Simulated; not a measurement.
# LiC+ (triplet): correlated methods under varied settings at distance C1–Li2 = 5.101 Å

What do other methods and options give for LiC+ (triplet) at this geometry, and how long do they take?

Program: an electronic-structure code, Gaussian basis. Level of theory: the settings change from run to run. These are calculated values, not measurements.

39 further runs of the same task are left out: 19 for a known fault of the program, 15 that didn't finish, 5 set aside as unsound or not needed.

## Step 1: What is computed

The geometry derives from a PBE0/def2-TZVP stationary point (not a proven minimum). One bond is set to the value named and the two fragments are kept rigid.

2 atoms, charge 1, spin multiplicity 3.

Atoms are counted from 1 here; the program's logs count them from 0.

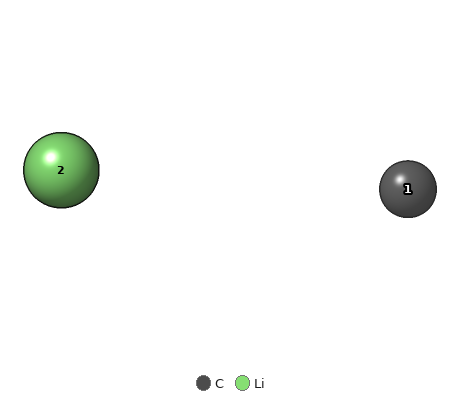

The geometry (carbon dark grey, lithium green); atoms are numbered from 1 in the order of the file.

## Step 2: BCCD/STO-3G

The input, in.yaml:

```yaml
crystal:
  periodic: [false, false, false]
  atoms:
    - {symbol: C, position_ang: [0.000000, 0.000000, 0.000000]}
    - {symbol: Li, position_ang: [0.000000, 0.000000, 5.101000]}
basis:
  gaussian: {orbitals: STO-3G}
total_charge: 1
magnetization: {spin_polarized: true, initial_magnetization: 2}
hamiltonian: {xc: {name: PBE}}
correlation: {method: bccd, electrons: outside_noble_gas, diis_vectors: 4}
scf: {lower_state_search: off}
output: {forces: true}
```

Command:

```sh
> dft run in.yaml --threads 1 --pin off --events-out ev --progress --plain --max-ram 2393MiB
```

Output (excerpt; [...] marks lines left out):

```text
Functional definition: PBE
  name "PBE"
  cite "Perdew, Burke & Ernzerhof, Phys. Rev. Lett. 77, 3865 (1996) doi:10.1103/PhysRevLett.77.3865"
  parent pbe
[...]
117 factors; integrals over basis functions are off by at most 1.6e-4 eV
[...]
mean field -1209.57817077 eV, -44.4511778943 hartree, gradient 3.9e-7 eV, S^2 2.000015; 0 other end points of the search recorded, 0 dependent functions left out
2 core orbitals not correlated: weight in the atoms' cores, before any rotation towards them, 1.000 or more for the frozen orbitals, at most 0.000 for the correlated occupied ones
reference -1205.68438467 eV, -44.3080838944 hartree; 3, 1 occupied and 5, 7 virtual orbitals, 117 factors
second order -0.33787928 eV of doubles, -0.41527353 eV of singles
cycle   1  -0.96151401 eV  change   -4.5e-1 eV  update   1.0e-1
[...]
cycle  17  -1.26804245 eV  change    2.1e-7 eV  update   3.0e-8
WARN: these amplitudes may be one of several solutions (largest doubles amplitude 0.15, level shift 4.38 eV)
[...]
Total energy: -1206.95242712 eV, -44.3546835949 hartree
Atom 0 at     0.000000     0.000000     0.000000 Å, force     0.000000     0.000000     0.051248 eV/Å
Atom 1 at     0.000000     0.000000     5.101000 Å, force    -0.000000     0.000000    -0.051248 eV/Å
Dipole moment:     0.000000     0.000000     3.363601 e Å
Checks for a lower state left out: starts, cluster_reference, orbital_swaps, neighbouring_geometries, increment
```

Wall time 0.76 s (1 thread of Arm Neoverse V2, shared host).

From the report: ⟨S²⟩ of the determinant 2.000 (pure triplet: 2.00); correlation -1.2680 eV; largest double amplitude 0.15. The report flags that the cluster equations may have other roots.

## Step 3: CCSDT/def2-SVPD

The input, in.yaml:

```yaml
crystal:
  periodic: [false, false, false]
  atoms:
    - {symbol: C, position_ang: [0.000000, 0.000000, 0.000000]}
    - {symbol: Li, position_ang: [0.000000, 0.000000, 5.101000]}
basis:
  gaussian: {orbitals: def2-SVPD}
total_charge: 1
magnetization: {spin_polarized: true, initial_magnetization: 2}
hamiltonian: {xc: {name: B3LYP}}
correlation: {method: ccsdt, electrons: outside_noble_gas, diis_vectors: 4}
```

Launched as before.

Output (excerpt; [...] marks lines left out):

```text
Functional definition: B3LYP
  name "B3LYP"
  cite "Stephens, Devlin, Chabalowski & Frisch, J. Phys. Chem. 98, 11623 (1994) doi:10.1021/j100096a001"
  cite "Becke, Phys. Rev. A 38, 3098 (1988) doi:10.1103/PhysRevA.38.3098"
  cite "Lee, Yang & Parr, Phys. Rev. B 37, 785 (1988) doi:10.1103/PhysRevB.37.785"
  cite "Vosko, Wilk & Nusair, Can. J. Phys. 58, 1200 (1980) doi:10.1139/p80-159"
[...]
606 factors; integrals over basis functions are off by at most 1.6e-7 eV
[...]
mean field -1227.18995578 eV, -45.0983990557 hartree, gradient 3.3e-6 eV, S^2 2.003676; 2 other end points of the search recorded, 0 dependent functions left out
2 core orbitals not correlated: weight in the atoms' cores, before any rotation towards them, 1.000 or more for the frozen orbitals, at most 0.000 for the correlated occupied ones
reference -1221.21096665 eV, -44.8786752580 hartree; 3, 1 occupied and 27, 29 virtual orbitals, 606 factors
second order -1.48535222 eV of doubles, -0.03120641 eV of singles
cycle   1  -1.87975549 eV  change   -3.6e-1 eV  update   4.9e-2
[...]
cycle  20  -2.11545967 eV  change    7.2e-8 eV  update   3.3e-7
Total energy: -1223.32642633 eV, -44.9564169671 hartree
```

Run time: 2.1 s. Hardware: 1 thread of Arm Neoverse V2, shared host.

From the report: ⟨S²⟩ of the determinant 2.004 (pure triplet: 2.00); correlation -2.1155 eV; T1 0.011; largest double amplitude 0.11. The orbitals are Kohn-Sham ones, so correlation energy and T1 don't compare with those on Hartree-Fock orbitals.

## Step 4: CCSD on UHF/cc-pVDZ

The input, in.yaml:

```yaml
crystal:
  periodic: [false, false, false]
  atoms:
    - {symbol: C, position_ang: [0.000000, 0.000000, 0.000000]}
    - {symbol: Li, position_ang: [0.000000, 0.000000, 5.101000]}
basis:
  gaussian: {orbitals: cc-pVDZ, point_charges: [{charge: -1.00, position_ang: [2.590, 0.366, -0.680]}]}
total_charge: 1
magnetization: {spin_polarized: true, initial_magnetization: 2}
correlation: {method: ccsd, electrons: outside_noble_gas}
output: {forces: true}
```

Same command.

Output (excerpt; [...] marks lines left out):

```text
Functional definition: HF
  name "HF"
  cite "Fock, Z. Phys. 61, 126 (1930) doi:10.1007/BF01340294"
  parent pbe
[...]
263 factors; integrals over basis functions are off by at most 4.2e-4 eV
[...]
mean field -1225.20943037 eV, -45.0256160894 hartree, gradient 2.4e-6 eV, S^2 2.017300; 11 other end points of the search recorded, 0 dependent functions left out
determinant -1225.20943037 eV, -45.0256160894 hartree, with singles and doubles -1227.14966999 eV, -45.0969185801 hartree
determinant -1224.77529654 eV, -45.0096619652 hartree, with singles and doubles -1226.74805058 eV, -45.0821593391 hartree
determinant -1224.69719282 eV, -45.0067917067 hartree, with singles and doubles -1226.66599084 eV, -45.0791436994 hartree
determinant -1222.53732943 eV, -44.9274181909 hartree, with singles and doubles -1224.33860825 eV, -44.9936139668 hartree
[...]
determinant -1224.77529654 eV, -45.0096619652 hartree, with singles and doubles -1226.75226808 eV, -45.0823143294 hartree
determinant -1224.69719282 eV, -45.0067917067 hartree, with singles and doubles -1226.67050600 eV, -45.0793096285 hartree
2 core orbitals not correlated: weight in the atoms' cores, before any rotation towards them, 1.000 or more for the frozen orbitals, at most 0.000 for the correlated occupied ones
reference -1225.20943037 eV, -45.0256160894 hartree; 3, 1 occupied and 23, 25 virtual orbitals, 263 factors
second order -1.38332882 eV of doubles, -0.00000000 eV of singles
cycle   1  -1.95113544 eV  change   -1.0e-6 eV  update   3.2e-6
[...]
cycle   2  -1.95113906 eV  change    3.2e-8 eV  update   1.9e-7
[...]
Total energy: -1227.16056943 eV, -45.0973191273 hartree
Atom 0 at     0.000000     0.000000     0.000000 Å, force     0.538198     0.076054    -0.060581 eV/Å
Atom 1 at     0.000000     0.000000     5.101000 Å, force     0.135639     0.019168    -0.383474 eV/Å
Dipole moment:     0.127332     0.017994     3.287111 e Å
```

It took 1.2 s on 1 thread of Arm Neoverse V2, shared host.

From the report: ⟨S²⟩ of the determinant 2.017 (pure triplet: 2.00); correlation -1.9511 eV; T1 0.020; largest double amplitude 0.09.

## Step 5: CCSDT(Q) on UHF/6-31++G**

The input, in.yaml:

```yaml
crystal:
  periodic: [false, false, false]
  atoms:
    - {symbol: C, position_ang: [0.000000, 0.000000, 0.000000]}
    - {symbol: Li, position_ang: [0.000000, 0.000000, 5.101000]}
basis:
  gaussian: {orbitals: "6-31++G**"}
total_charge: 1
magnetization: {spin_polarized: true, initial_magnetization: 2}
correlation: {method: ccsdt_q, electrons: outside_noble_gas}
accuracy: high
```

The command is unchanged.

Output (excerpt; [...] marks lines left out):

```text
Functional definition: HF
  name "HF"
  cite "Fock, Z. Phys. 61, 126 (1930) doi:10.1007/BF01340294"
  parent pbe
[...]
621 factors; integrals over basis functions are off by at most 2.6e-9 eV
[...]
mean field -1222.35520140 eV, -44.9207251094 hartree, gradient 4.0e-8 eV, S^2 2.006460; 9 other end points of the search recorded, 0 dependent functions left out
determinant -1222.35520140 eV, -44.9207251094 hartree, with singles and doubles -1224.30300590 eV, -44.9923056044 hartree
determinant -1222.28499775 eV, -44.9181451730 hartree, with singles and doubles -1224.23150818 eV, -44.9896781118 hartree
determinant -1222.35520140 eV, -44.9207251094 hartree, with singles and doubles -1224.31124572 eV, -44.9926084121 hartree
determinant -1222.28499775 eV, -44.9181451730 hartree, with singles and doubles -1224.24020057 eV, -44.9899975512 hartree
2 core orbitals not correlated: weight in the atoms' cores, before any rotation towards them, 1.000 or more for the frozen orbitals, at most 0.000 for the correlated occupied ones
reference -1222.35520140 eV, -44.9207251094 hartree; 3, 1 occupied and 33, 35 virtual orbitals, 621 factors
second order -1.43886003 eV of doubles, -0.00000000 eV of singles
cycle   1  -1.78149126 eV  change   -3.4e-1 eV  update   4.5e-2
[...]
cycle  37  -1.99307508 eV  change   9.2e-13 eV  update  1.6e-10
perturbative correction -0.00049151 eV, -0.0000180627 hartree
Total energy: -1224.34876799 eV, -44.9939873304 hartree
```

Wall time 7 s (1 thread of Arm Neoverse V2, shared host).

From the report: ⟨S²⟩ of the determinant 2.006 (pure triplet: 2.00); correlation -1.9936 eV; T1 0.009; largest double amplitude 0.07.

## Step 6: CCSD(T) on UHF/6-31++G**

in.yaml: that of step 5 with these lines changed.

```diff
@@ -9,3 +9,3 @@
 magnetization: {spin_polarized: true, initial_magnetization: 2}
-correlation: {method: ccsdt_q, electrons: outside_noble_gas}
-accuracy: high
+correlation: {method: ccsd_t, electrons: valence}
+scf: {omitted_lower_state_checks: [cluster_reference]}
```

Same command.

Output (excerpt; [...] marks lines left out):

```text
Functional definition: HF
  name "HF"
  cite "Fock, Z. Phys. 61, 126 (1930) doi:10.1007/BF01340294"
  parent pbe
[...]
350 factors; integrals over basis functions are off by at most 4.5e-4 eV
[...]
mean field -1222.35520110 eV, -44.9207250985 hartree, gradient 2.1e-6 eV, S^2 2.006460; 8 other end points of the search recorded, 0 dependent functions left out
1 core orbitals not correlated: weight in the atoms' cores, before any rotation towards them, 1.000 or more for the frozen orbitals, at most 0.000 for the correlated occupied ones
reference -1222.35520110 eV, -44.9207250985 hartree; 4, 2 occupied and 33, 35 virtual orbitals, 350 factors
second order -1.45138402 eV of doubles, -0.00000000 eV of singles
cycle   1  -1.79340277 eV  change   -3.4e-1 eV  update   4.4e-2
[...]
cycle  10  -1.96804713 eV  change    2.5e-6 eV  update   5.8e-6
perturbative correction -0.02843246 eV, -0.0010448736 hartree
Total energy: -1224.35168070 eV, -44.9940943702 hartree
Checks for a lower state left out: cluster_reference
```

It took 0.54 s on 1 thread of Arm Neoverse V2, shared host.

From the report: ⟨S²⟩ of the determinant 2.006 (pure triplet: 2.00); correlation -1.9965 eV; T1 0.007; largest double amplitude 0.07.

## Step 7: MP2 on UHF/def2-mTZVP

The input, in.yaml:

```yaml
crystal:
  periodic: [false, false, false]
  atoms:
    - {symbol: C, position_ang: [0.000000, 0.000000, 0.000000]}
    - {symbol: Li, position_ang: [0.000000, 0.000000, 5.101000]}
basis:
  gaussian: {orbitals: def2-mTZVP}
total_charge: 1
magnetization: {spin_polarized: true, initial_magnetization: 2}
correlation: {method: mp2, electrons: outside_noble_gas}
accuracy: high
scf: {lower_state_search: light}
```

Launched as before.

Output (excerpt; [...] marks lines left out):

```text
Functional definition: HF
  name "HF"
  cite "Fock, Z. Phys. 61, 126 (1930) doi:10.1007/BF01340294"
  parent pbe
[...]
431 factors; integrals over basis functions are off by at most 4.7e-9 eV
[...]
mean field -1222.58800457 eV, -44.9292804681 hartree, gradient 9.9e-9 eV, S^2 2.006758; 8 other end points of the search recorded, 0 dependent functions left out
2 core orbitals not correlated: weight in the atoms' cores, before any rotation towards them, 1.000 or more for the frozen orbitals, at most 0.000 for the correlated occupied ones
reference -1222.58800457 eV, -44.9292804681 hartree; 3, 1 occupied and 22, 24 virtual orbitals, 431 factors
second order -1.48566035 eV of doubles, -0.00000000 eV of singles
Total energy: -1224.07366492 eV, -44.9838774790 hartree
```

Wall time 0.27 s (1 thread of Arm Neoverse V2, shared host).

From the report: ⟨S²⟩ of the determinant 2.007 (pure triplet: 2.00).

## Step 8: BCCD(T)/STO-3G

The input, in.yaml:

```yaml
crystal:
  periodic: [false, false, false]
  atoms:
    - {symbol: C, position_ang: [0.000000, 0.000000, 0.000000]}
    - {symbol: Li, position_ang: [0.000000, 0.000000, 5.101000]}
basis:
  gaussian: {orbitals: STO-3G}
total_charge: 1
magnetization: {spin_polarized: true, initial_magnetization: 2}
hamiltonian: {xc: {name: PBE}, pseudopotentials: {relativity: scalar}}
correlation: {method: bccd_t, electrons: outside_noble_gas}
output: {forces: true}
```

The command is unchanged.

Output (excerpt; [...] marks lines left out):

```text
Functional definition: PBE
  name "PBE"
  cite "Perdew, Burke & Ernzerhof, Phys. Rev. Lett. 77, 3865 (1996) doi:10.1103/PhysRevLett.77.3865"
  parent pbe
[...]
117 factors; integrals over basis functions are off by at most 1.6e-4 eV
[...]
mean field -1209.89971933 eV, -44.4629945859 hartree, gradient 3.7e-7 eV, S^2 2.000015; 12 other end points of the search recorded, 0 dependent functions left out
2 core orbitals not correlated: weight in the atoms' cores, before any rotation towards them, 1.000 or more for the frozen orbitals, at most 0.000 for the correlated occupied ones
reference -1206.00670997 eV, -44.3199291306 hartree; 3, 1 occupied and 5, 7 virtual orbitals, 117 factors
second order -0.33761161 eV of doubles, -0.41540105 eV of singles
cycle   1  -0.96158516 eV  change   -4.5e-1 eV  update   1.0e-1
[...]
cycle  16  -1.26724047 eV  change    1.3e-8 eV  update   1.6e-8
perturbative correction -0.00000116 eV, -0.0000000426 hartree
WARN: these amplitudes may be one of several solutions (largest doubles amplitude 0.15, level shift 4.37 eV)
[...]
Total energy: -1207.27395159 eV, -44.3664994014 hartree
Relativity: scalar
Atom 0 at     0.000000     0.000000     0.000000 Å, force    -0.000000     0.000000     0.051135 eV/Å
Atom 1 at     0.000000     0.000000     5.101000 Å, force     0.000000    -0.000000    -0.051135 eV/Å
Dipole moment:    -0.000000     0.000000     3.363684 e Å
```

It took 2.6 s on 1 thread of Arm Neoverse V2, shared host.

From the report: ⟨S²⟩ of the determinant 2.000 (pure triplet: 2.00); correlation -1.2672 eV; largest double amplitude 0.15. The report flags that the cluster equations may have other roots.

## Step 9: CCSDT(Q)/B on UHF/def2-SVPD

The input, in.yaml:

```yaml
crystal:
  periodic: [false, false, false]
  atoms:
    - {symbol: C, position_ang: [0.000000, 0.000000, 0.000000]}
    - {symbol: Li, position_ang: [0.000000, 0.000000, 5.101000]}
basis:
  gaussian: {orbitals: def2-SVPD}
total_charge: 1
magnetization: {spin_polarized: true, initial_magnetization: 2}
correlation: {method: ccsdt_q_b, electrons: all}
scf: {lower_state_search: off}
```

Same command.

Output (excerpt; [...] marks lines left out):

```text
Functional definition: HF
  name "HF"
  cite "Fock, Z. Phys. 61, 126 (1930) doi:10.1007/BF01340294"
  parent pbe
[...]
606 factors; integrals over basis functions are off by at most 1.6e-7 eV
[...]
mean field -1221.27071727 eV, -44.8808710525 hartree, gradient 4.8e-6 eV, S^2 2.009898; 0 other end points of the search recorded, 0 dependent functions left out
reference -1221.27071727 eV, -44.8808710525 hartree; 5, 3 occupied and 27, 29 virtual orbitals, 606 factors
second order -1.56062980 eV of doubles, -0.00000000 eV of singles
cycle   1  -1.92900255 eV  change   -3.7e-1 eV  update   4.9e-2
[...]
cycle  20  -2.17512613 eV  change   -8.3e-9 eV  update   5.3e-7
perturbative correction -0.00075714 eV, -0.0000278243 hartree
Total energy: -1223.44660054 eV, -44.9608332879 hartree
Checks for a lower state left out: stability, starts, cluster_reference, orbital_swaps, neighbouring_geometries, increment
```

It took 5.5 s on 1 thread of Arm Neoverse V2, shared host.

From the report: ⟨S²⟩ of the determinant 2.010 (pure triplet: 2.00); correlation -2.1759 eV; T1 0.007; largest double amplitude 0.11.

## Step 10: All runs side by side

 † marks a result that the program doubts.

```csv
level,correlated,functions,energy (eV),time
BCCD/STO-3G (on PBE orbitals) †,outside noble gas,10,-1206.9524,0.76 s
CCSDT/def2-SVPD (on B3LYP orbitals),outside noble gas,32,-1223.3264,2.1 s
CCSD on UHF/cc-pVDZ (beside a point charge),outside noble gas,28,-1227.1606,1.2 s
CCSDT(Q) on UHF/6-31++G**,outside noble gas,38,-1224.3488,7 s
CCSD(T) on UHF/6-31++G**,valence,38,-1224.3517,0.54 s
MP2 on UHF/def2-mTZVP,outside noble gas,27,-1224.0737,0.27 s
"BCCD(T)/STO-3G (on PBE orbitals, relativity set) †",outside noble gas,10,-1207.2740,2.6 s
CCSDT(Q)/B on UHF/def2-SVPD,all,32,-1223.4466,5.5 s
```

## Step 11: Outcome

```
quantity                           value
    runs                               8
quickest   MP2 on UHF/def2-mTZVP, 0.27 s
 slowest  CCSDT(Q) on UHF/6-31++G**, 7 s
```

**Reading.** Total energies in different bases, with other cores or another treatment of relativity can't be set against each other. CCSDT(Q) on UHF/6-31++G** took 26 times as long as MP2 on UHF/def2-mTZVP; the jobs differ in more than the method.
